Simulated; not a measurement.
**Run report: Mg, single-point calculation**

The run: single-point calculation of Mg (Im-3m, 1 atom in the cell). Method and program: DFT, PBE, all-electron LAPW, scalar-relativistic, no spin polarisation.

The structure derives from an entry of the Crystallography Open Database. It belongs to a series of runs on one base structure; here: plane-wave cutoff typed as 500 eV. Figures and captions count atoms from 1; the log counts them from 0 in places.

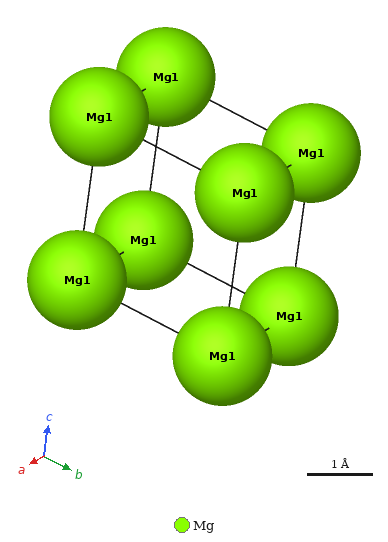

**Figure 1.** The structure as given in the input (spheres-only view of the cell of the calculation, seen slightly off an axis; atoms are numbered from 1 in the order of the input).

Results in brief

- outcome: converged
- space group (tolerance 0.01 Å): Im-3m (229)
- electrons in bands (core shells apart): 10
- free energy: −5450.1402 eV
- Fermi energy: 11.444 eV
- pressure: 62.52 GPa
- largest force (length of the vector): under 0.001 eV/Å
- hardware: 1 thread of an x86-64 CPU, shared host
- wall time: 13 s
- peak memory: 0.43 GiB

Notes

The cell is under a pressure of 63 GPa at this level, so it is not at its equilibrium volume.

The input
```yaml
crystal:
  lattice:
    - [-1.4765, 1.4765, 1.4765]
    - [1.4765, -1.4765, 1.4765]
    - [1.4765, 1.4765, -1.4765]
  atoms:
    - { symbol: Mg, position: [0.0, 0.0, 0.0] }
kpoints:
  mp_grid: { grid: [16, 16, 16] }
scf:
  occupations: { method: fermi_dirac, width: 0.05 }
hamiltonian:
  xc: pbe
  pseudopotentials: { kind: all_electron, lapw: { basis_error: 0.00025 } }
output:
  forces: true
  stress: true
  eigenvalues: true
basis:
  ecutwfc: 500
```

What the program printed
```
LAPW: plane waves up to 11.456 Å⁻¹, error target 2.5e-4 eV per atom; small_component_spin mean_spin; the cutoff is typed (target and bands ask for 237.9 eV, largest radius times wave number 14.6, largest estimated error of a free atom 5.3e-8 eV); Mg in spheres of 1.279 Å, 10 of its electrons in bands, Dirac shells [] (how accurate: hamiltonian.pseudopotentials.lapw.basis_error, Limitations)
Engine: dft, x86_64-unknown-linux-gnu
Pseudopotentials: kind: all_electron
Pseudopotential: Mg, LAPW, valence charge 10, lapw/all_electron/scalar/gaussian/Mg, Koelling and Harmon's equation, gaussian nucleus
Functional definition: PBE
  parameter kappa = 0.804
  parameter beta = 0.06672455060314922
  exchange = pbe_x(kappa = kappa, mu = beta*pi^2/3)
  correlation = pbe_c(beta = beta)
Crystal: 1 atoms, lattice volume = 12.875 Å³
Basis set: ecut = 500.00000000000006 eV, 321 PW (Γ), exchange–correlation at level 2
Bands: 9, of which v1, the nominal top of the filled ones, is band 5 counted from 1 (4 counted from 0)
Symmetry: 48 space group operations
Space group: Im-3m (ITA 229), of the structure as read, at distance tolerance 2.3e-5 Å
k-points: 145 of 4096
Non-local potential: Mg, projectors of the file, none
Initial density: superposition of atomic densities (chi_scale 0.1, normalization cell)
Initial wavefunctions: plane waves of lowest kinetic energy (no species holds an atomic orbital)
Functional: x = pbe(κ = 0.804, μ = 0.2195149727645171), c = pbe(β = 0.06672455060314922)
iter 1 solved again at ethr=1.80e-4 eV; its pass at ethr=1.00e-1 eV (dr2=1.80e-2 eV) is discarded
SCF iter   1: F=—  HF=-5450.154754 eV  |F-HF|=—  |Δ(HF+E_count)|=         —  Δρ=1.52e-2  dr2=1.80e-2  ethr=1.80e-4  ⟨swp⟩=3.4  Hψ=10496  notcnv=0
preconditioner: auto → none  [metal: Δε(μ)=0.087 eV  Ē_g=14.308 eV  σ=0.050 eV  W_gap=0.41  n_scr=0 (ndim 8)  ℏωp=14.6 eV  f_vac=0.000  D(μ)=0.28/eV (n_scr^D=0)]
SCF iter   2: F=—  HF=-5450.143187 eV  |F-HF|=—  |Δ(HF+E_count)|=   1.16e-2  Δρ=7.37e-3  dr2=4.25e-3  ethr=1.80e-4  ⟨swp⟩=2.0  Hψ=3299  notcnv=0
iter 3 solved again at ethr=1.19e-8 eV; its pass at ethr=4.25e-5 eV (dr2=1.19e-6 eV) is discarded
SCF iter   3: F=—  HF=-5450.140250 eV  |F-HF|=—  |Δ(HF+E_count)|=   2.94e-3  Δρ=1.30e-4  dr2=1.21e-6  ethr=1.19e-8  ⟨swp⟩=2.8  Hψ=6095  notcnv=0
SCF iter   4: F=—  HF=-5450.140217 eV  |F-HF|=—  |Δ(HF+E_count)|=   3.38e-5  Δρ=2.58e-5  dr2=3.76e-8  ethr=1.19e-8  ⟨swp⟩=2.0  Hψ=3285  notcnv=0
SCF iter   5: F=-5450.140217 eV  HF=-5450.140217 eV  |F-HF|=4.77e-9  |Δ(HF+E_count)|=   2.59e-7  Δρ=3.13e-6  dr2=6.35e-10  ethr=3.76e-10  ⟨swp⟩=2.5  Hψ=3373  notcnv=0
SCF 1 converged in 5 iterations: F = -5450.140217 eV  dr2 = 6.35e-10
```

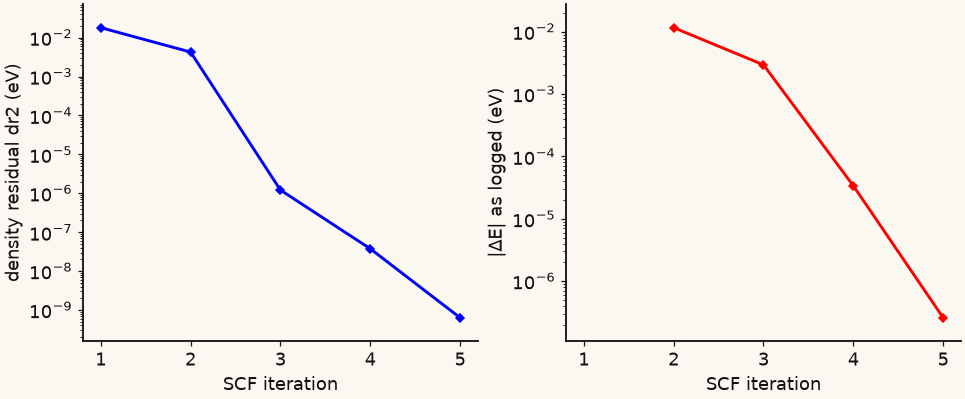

**Figure 2.** Convergence of the self-consistent field: density residual dr2 and size of the energy change against the SCF iteration. The residual falls at every step.

```
SCF converged after 5 iterations
Free energy (F): -5450.140217 eV
Harris-Foulkes:  -5450.140217 eV  (|F-HF|=4.77e-9)
Internal energy: -5450.137904 eV  (E = F + TS)
E sigma→0 (E₀):  -5450.139060 eV
Entropy (-TS):   -0.002313 eV (-2.313 meV/atom)
Fermi energy:    11.444203 eV
--- Per-component energies (eV) ---
  E_band       = -298.371763
  E_kinetic    = 5472.320184
  E_xc         = -450.908086
  E_electrostatic = -10471.550001  (all electrons and nuclei)
  E_smearing   = -0.002313  (= −TS)
  E_closure    = 0.000000  (closes the sum)
  E_atoms      = -5449.889430  (free atoms, spherical and without spin; not in F)
  Σ components = -5450.140217   (vs F -5450.140217, Δ=0.00e0)
  Basis errors (estimates in eV, not in F): energy 7.5e-6 per atom: plane waves 1.2e-7 (6.6e-8 summed), levels above the bands 1.1e-138, relativity 5.0e-9, radial functions 7.4e-6, core shells 5.9e-15; eigenvalues (radial functions only) 4.1e-6; not estimated: angular momenta, meshes, grids; target (lapw.basis_error) 2.5e-4; muffin-tin radii Mg 1.279 Å
--- Forces (eV/Å), atoms counted from 1 ---
  atom   1  Mg    -0.00000000    -0.00000000     0.00000000
  max |Σ_I F_I| component: 1.40e-31 eV/Å
--- Stress (GPa, compression-positive) ---
       62.522832       0.000000      -0.000000
        0.000000      62.522832       0.000000
       -0.000000       0.000000      62.522832
  P = ⅓ Tr σ = 62.5228 GPa (625.228 kbar)
--- Band table (eV; the first three rows and the last of 145) ---
  k-point 0: bands = ["-64.1597", "-30.7718", "-30.7718", "-30.7718", "1.6225", "28.9076", "28.9076", "28.9076", "31.6433"]
  k-point 1: bands = ["-64.1580", "-30.7820", "-30.7749", "-30.7718", "1.7600", "27.6217", "28.1712", "28.7485", "30.5896"]
  k-point 2: bands = ["-64.1530", "-30.8112", "-30.7838", "-30.7720", "2.1698", "24.8120", "26.8236", "28.3539", "29.5590"]
  k-point 144: bands = ["-64.0809", "-30.9521", "-30.9521", "-30.9521", "15.3760", "15.3760", "17.5977", "17.5977", "17.5977"]
```
